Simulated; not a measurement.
# Mn_Ca in CaO (Fm-3m), charge −1, part 2 of 2

How does the lattice of CaO (Fm-3m) respond to Mn_Ca at charge −1, and which states lie at the filling edge? The model is a cell of 54 host atoms with 1 Ca taken out and 1 Mn put in.

Plane-wave PAW DFT, r2SCAN; relaxation and single points of a defect supercell at fixed charge in a uniform background.

So far: The starting structure; Relaxing the atoms, r2SCAN.

## 3. Single point on the relaxed structure

Level of this step: plane-wave PAW DFT, r2SCAN; single point of a charged defect supercell on the structure relaxed with r2SCAN; PAW set soft_1.

Defect states can disperse in a cell of this size, so the energy is taken again at a 2×2×2 shifted mesh, on the relaxed structure. This run also reports how far each state near the gap is spread.

The sampling is now a 2×2×2 shifted mesh.

Contents of qm1.point/input.yaml:

```yaml
crystal:
  checkpoint: "../qm1.relax.run"
  host: checkpoint
total_charge: -1
basis:
  ecutwfc: 500
  xc_grid: 2
hamiltonian:
  xc: r2scan
  pseudopotentials: { kind: paw, paw: { folder: soft_1 } }
kpoints:
  mp_grid: { grid: [2, 2, 2], shift: [0.5, 0.5, 0.5] }
scf:
  occupations: { method: fermi_dirac, width: 0.01 }
  max_iter: 80
output:
  forces: true
  eigenvalues: true
  charged_corrections:
    epsilon: 3.85
    static_epsilon: 16.67
    defect_position: [0.666667, 0.666667, 0.333333]
  eigenstates: { localisation: true }
  populations: true
  band_densities: [{ bands: [v1, v1] }, { bands: [c1, c1] }]
  write_density: true
  write_potential: true
  volumetric_format: npy
checkpoint:
  read: "../qm1.relax.run"
  write: "../qm1.point.run"
  compress: false
  write_wavefunctions: false
  write_every: 100000
```

Started as:

```
dft run input.yaml --threads 4 --pin off --max-ram 15073MiB --backend cpu --events-out ev --progress --plain --runs-dir out
```

Numbers of over 12 decimals in the logs are rounded to 6 here.

What it wrote:

```text
[...]
crystal.checkpoint: the structure is that of <dir>, a `relax` run, at its step 5: its result, under r2scan at a charge of -1 e; 54 atoms read, 0 with a starting moment; crystal.structure_sha256 for this input is
[...]
Crystal: 54 atoms, lattice volume = 744.345 Å³
Basis set: ecut = 500 eV, 18883 PW (Γ), exchange–correlation on 150×150×150 points (8 copies of the dense FFT grid, shifted against one another)
Bands: 273, of which v1, the nominal top of the filled ones, is band 219 counted from 1 (218 counted from 0)
Symmetry: 1 space group operations
[...]
k-points: 4 of 8 (time reversal used)
[...]
Stability of the state it starts from, as read at its close in the unpolarized treatment: not read negative (Ritz values of 1 − χ₀K, real part plus size of imaginary part, from 1.0 to 1.4, by its mixing steps under no symmetry)
[...]
SCF iter   9: F=-66706.040237 eV  HF=-66706.040237 eV  |F-HF|=4.37e-11  |Δ(HF+E_count)|=   5.65e-9  Δρ=2.72e-7  dr2=4.43e-10  dr2_τ=4.63e-11  ethr=2.28e-11  ⟨swp⟩=8.0  Hψ=5360  notcnv=0
SCF 1 converged in 9 iterations: F = -66706.040237 eV  dr2 = 4.43e-10
[...]
SCF converged after 9 iterations
Free energy (F): -66706.040237 eV
[...]
Internal energy: -66706.040237 eV  (E = F + TS)
E sigma→0 (E₀):  -66706.040237 eV
Fermi energy:    11.318456 eV
[...]
--- Forces (eV/Å), atoms counted from 1 ---
  atom   1  Ca     0.00929968     0.00605722    -0.01710225
  atom   2  O     -0.00107072     0.00191136     0.00581190
  [... 10 atoms left out ...]
  atom  13  Ca     0.01652218     0.00040516    -0.01738604
  [... 14 atoms left out ...]
  atom  28  O      0.01094745     0.01393764    -0.04411523
  [... 3 atoms left out ...]
  atom  32  O      0.00474965    -0.04516376     0.01254553
  [... 1 atom left out ...]
  atom  34  O      0.04388227     0.00041310    -0.01082011
  [... 2 atoms left out ...]
  atom  37  Ca    -0.00024122     0.01894774    -0.01770759
  [... 6 atoms left out ...]
  atom  44  O     -0.04527666     0.00089254     0.01005437
  [... 1 atom left out ...]
  atom  46  O     -0.00246268     0.04481636    -0.01365985
  [... 2 atoms left out ...]
  atom  49  Ca     0.01011246     0.00971418    -0.00114181
  atom  50  O     -0.00826273    -0.01294303     0.04363237
  atom  51  Mn     0.00168426     0.00082751    -0.00182571
  [... 3 atoms left out ...]
  max |Σ_I F_I| component: 2.58e-2 eV/Å
--- Charged-cell corrections in eV (Makov–Payne, q = -1.000 e, ε = 3.850 of the electrons, 16.670 with the ions) ---
[...]
E_corr1          = +0.595995  (monopole, q²α_M/2εL)
  F Makov-Payne    = n/a  (the rows are of the electrons' constant alone; dft place-levels tells what screens the charge)
[...]
--- Band table (eV) ---
[...]
[... further k-points left out ...]
--- Löwdin populations: 54 sites ---
  site symbol       q [e]
     0     Ca      8.3381
     1      O      7.3697
  [... 10 atoms left out ...]
    12     Ca      8.3348
  [... 14 atoms left out ...]
    27      O      7.3092
  [... 3 atoms left out ...]
    31      O      7.3091
  [... 1 atom left out ...]
    33      O      7.3092
  [... 2 atoms left out ...]
    36     Ca      8.3348
  [... 6 atoms left out ...]
    43      O      7.3090
  [... 1 atom left out ...]
    45      O      7.3092
  [... 2 atoms left out ...]
    48     Ca      8.3347
    49      O      7.3091
    50     Mn     14.4275
  [... 3 atoms left out ...]
  spilling = 0.018676 (of n_electrons = 438.000000)
--- Band densities, each state counted as filled ---
  window                                       electrons  max residual (eV)  cut levels
  bands: [v1, v1]                               2.000000             2.1e-9           4
  bands: [c1, c1]                               2.000000             2.5e-4           1
```

Wall time 97 s (4 threads of Arm Neoverse V2, shared host); peak memory 4.8 GiB; 6.2 min of CPU time.

Reading the cycles: dr2 is the Hartree energy of the density residual (eV), the measure of convergence; HF is the Harris–Foulkes estimate of the energy, which meets the free energy F at convergence.

Under r2SCAN at a 2×2×2 shifted mesh the largest force component on this structure is 0.05 eV/Å.

From eigenstates.tsv, first k-point; energies on the run's zero. The participation number counts the atoms that a state is spread over, of 54; bands count from 0.

| spin | band | energy (eV) | occupation | participation | largest share on | share |
| --- | --- | --- | --- | --- | --- | --- |
| both | 213 | 7.118 | 2.00 | 29.8 | O2 | 0.04 |
| both | 214 | 7.272 | 2.00 | 29.2 | O48 | 0.04 |
| both | 215 | 7.272 | 2.00 | 29.2 | O38 | 0.04 |
| both | 216 | 10.580 | 2.00 | 1.5 | Mn51 | 0.82 |
| both | 217 | 10.580 | 2.00 | 1.5 | Mn51 | 0.82 |
| both | 218 | 10.581 | 2.00 | 1.5 | Mn51 | 0.82 |
| both | 219 | 12.190 | 0.00 | 43.3 | Ca25 | 0.03 |
| both | 220 | 12.190 | 0.00 | 43.3 | Ca37 | 0.03 |
| both | 221 | 12.210 | 0.00 | 43.7 | Ca25 | 0.04 |
| both | 222 | 12.615 | 0.00 | 1.4 | Mn51 | 0.85 |
| both | 223 | 12.616 | 0.00 | 1.4 | Mn51 | 0.85 |

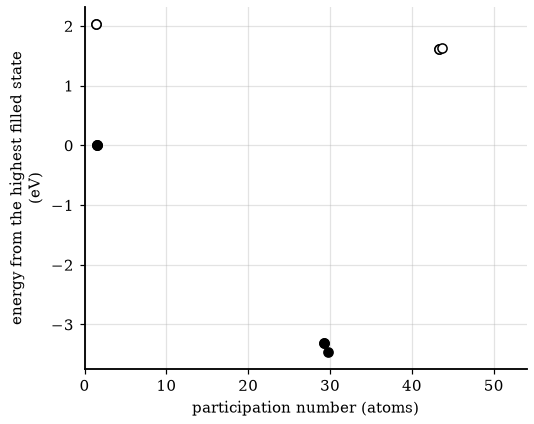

States next to the filling edge at the first k-point: energy against spread. Filled marks are occupied, open marks empty.

Under r2SCAN at the first k-point of a 2×2×2 shifted mesh, the highest filled state is spread over 1 of 54 atoms, and the lowest empty one, 1.61 eV above it, is spread over 43 of 54 atoms.

Valence electrons by atom (Löwdin), nearest atoms first, with the excess over far atoms of the same element, which can also hold differences between inequivalent host sites (the log counts sites from 0):

| atom | distance from the centre (Å) | electrons | excess |
| --- | --- | --- | --- |
| Mn51 | 0.01 | 14.428 | - |
| O44 | 2.38 | 7.309 | -0.061 |
| O50 | 2.38 | 7.309 | -0.061 |
| O32 | 2.38 | 7.309 | -0.061 |
| O46 | 2.39 | 7.309 | -0.060 |
| O34 | 2.39 | 7.309 | -0.060 |
| O28 | 2.39 | 7.309 | -0.060 |
| Ca13 | 3.32 | 8.335 | -0.004 |

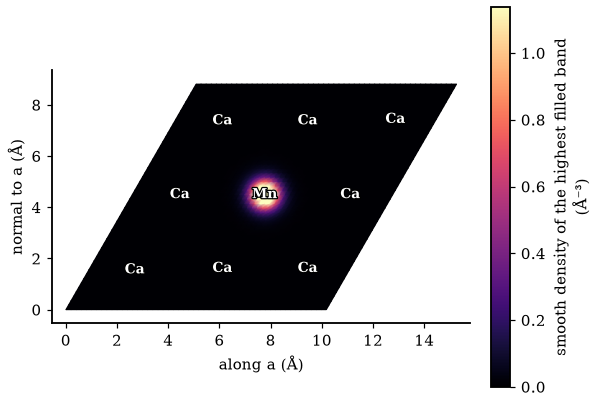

Smooth density of the highest filled band in the ac plane at fractional y = 0.667, through the centre, with atoms of Ca and Mn within 0.45 Å of it.

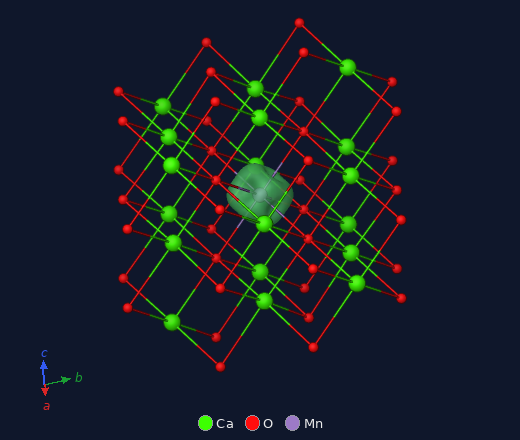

Surface of smooth density of the highest filled band = 0.1 Å⁻³, which holds about 70 % of the integral of its size. Atoms within 5.5 Å of the centre are drawn.

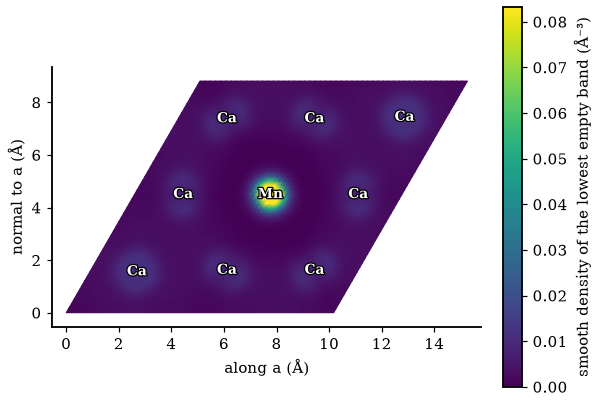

Smooth density of the lowest empty band in the ac plane at fractional y = 0.667, through the centre, with atoms of Ca and Mn within 0.45 Å of it.

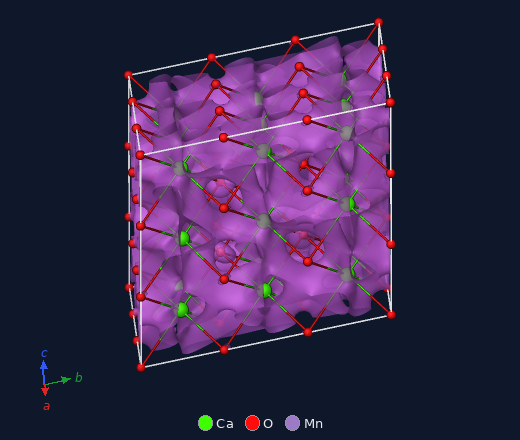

Surface of smooth density of the lowest empty band = 0.0027 Å⁻³, which holds about 70 % of the integral of its size. Bonds to atoms that aren't drawn are left out.

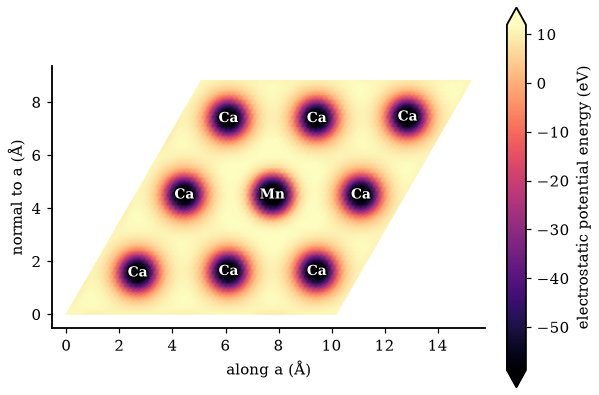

Electrostatic potential energy in the ac plane at fractional y = 0.667, through the centre, with atoms of Ca and Mn within 0.45 Å of it. With pseudopotentials it is smooth inside the atoms' cores, unlike the true potential.

From the caveats of place-levels on the r2SCAN run of this state at a 2×2×2 shifted mesh, each cut to its opening words:

- charge −1: its alignment with the host at atomic sites is doubtful: the cell is too small to show whether the defect's potential has decayed: take a larger one

## 4. Results

```yaml
charge: −1
total_moment: none, the run has no spin polarisation
energy_over_the_lowest_state_of_this_charge_uncorrected: 2.02 eV
energy_gained_in_the_first_finished_relaxation_of_this_state_as_set_up: 1.04 eV, from the randomly displaced start
largest_displacement_from_the_ideal_sites: 0.06 Å
neighbours_of_mn51: O 2.38, O 2.38, O 2.38, O 2.38, O 2.38, O 2.38 Å
move_of_mn51_off_its_site: 0.00 Å
highest_filled_state_at_the_first_k_point: spread over 1 of 54 atoms
lowest_empty_state_at_the_first_k_point: 1.61 eV above it, spread over 43 of 54 atoms
```

At charge −1 the cell relaxes by 1.04 eV from its start (a figure that depends in part on that start) in its first finished relaxation; after the last one (r2SCAN) atoms stand up to 0.06 Å from the ideal sites; at the first k-point the highest filled state is spread over 1 of 54 atoms and the lowest empty one lies 1.61 eV above it. place-levels (r2SCAN) holds charge −1 at 4 μB (lowest), 2 μB (1.56 eV over the lowest) and 0 μB (2.08 eV over the lowest), and puts (0/−1) at 4.26 eV (with band filling) above the valence top, with a gap of 4.20 eV. Another run of this charge, with another spin or start, lies 2.02 eV lower under r2SCAN at a 2×2×2 shifted mesh, so this is not the ground state. The energy fell by 1.036 eV from the randomly displaced start; against the sites as typed, Ca39 ends farthest off, by 0.06 Å, once the mean shift is taken out. Keep in mind: r2SCAN makes the gap too small and tends to spread out bound carriers.

[Logs are printed without paths, hosts, clocks, repeated set-up lines and the standing remarks that a program may print on its own settings, such as how far it seeks lower states.]

[Hosts, paths, dates, database ids (printed as entryN), source tags and the programs' standing remarks are cut or masked in the printed files.]

[A defect's name tells the site on which it was built; relaxed atoms can leave that site.]

[For some hosts the program warned that the k-mesh of the response run may be too coarse for force constants and the static dielectric constant; such warnings are not shown here.]
